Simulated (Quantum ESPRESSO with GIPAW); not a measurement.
# Al₂Si₂O₅(OH)₄: ²⁹Si shift tensor and powder pattern

Al₂Si₂O₅(OH)₄ (space group P1, No. 1). The magnetic shielding tensors come from a GIPAW calculation (PBEsol, Quantum ESPRESSO), after the atoms had been relaxed with PBEsol-D3(BJ) in the given cell. A straight line, fitted to 9 measured shifts of other solids with a scatter of 1.6 ppm, turns shielding into shift; the zero is tetramethylsilane. The plot shows what one of the Si sites, Si(1), would give in a powder that doesn't spin, from the shielding tensor alone; couplings to other nuclei are left out, and 0.55 ppm of broadening is added.

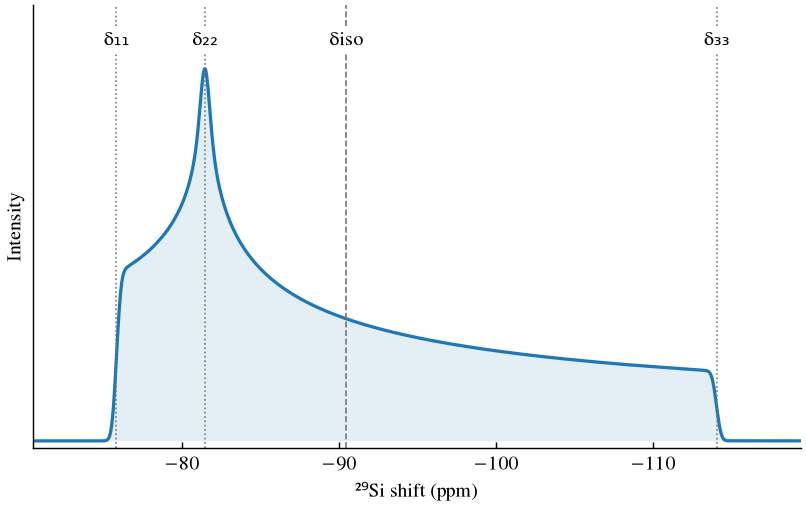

Si(1) has four O at 1.61 to 1.64 Å, three of them bridging. The pattern's two ends give δ₁₁ = −75.8 ppm and δ₃₃ = −114.0 ppm, its peak δ₂₂ = −81.5 ppm. The span is 38.2 ppm. Fast spinning at the magic angle would gather all this into one line at the mean, −90.5 ppm.

Measured cost of this study's runs, whether or not they are used above (PBEsol, Al2Si2H4O9, 17 atoms, k-mesh 3×3×2, cutoff 55 Ry), all on 8 MPI ranks of Arm Neoverse N1, shared host:

| program | run | wall time |
| --- | --- | --- |
| Quantum ESPRESSO's pw.x | SCF | 2.4 min |
| Quantum ESPRESSO's gipaw.x | NMR shieldings | 9.6 min |

Each time is that of one step. Some steps read the files of earlier runs, which need not all be listed here.

[This study's Quantum ESPRESSO runs used a patched development version (8.0dev).]
